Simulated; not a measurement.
# How the 3p states of Al change at the (311) surface

A free-standing slab of Al with (311) faces, 9 atomic layers thick. An LDA calculation by the program (a plane-wave cutoff of 420 eV and 18 × 18 × 1 k-points). Curves are smoothed (Gaussian, σ = 0.15 eV).

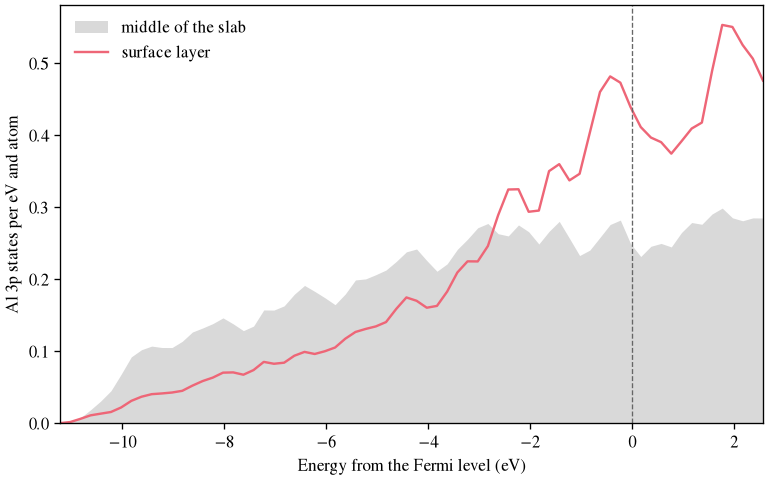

In the range drawn the filled Al 3p states of a surface atom lie at −3.07 eV on average, those of an atom in the middle of the slab at −4.26 eV. At the Fermi level the surface atom has 0.44 Al 3p states per eV, the inner one 0.25.

So thin a slab has no true bulk in its middle.

Cost of the run (SCF, states at listed k-points, fields at the nuclei and DOS, LDA, Al, 9 atoms, k-mesh 18×18×1, cutoff 420 eV): 15 s of wall time on 4 threads of AMD EPYC 9R14 (Zen 4), shared host.
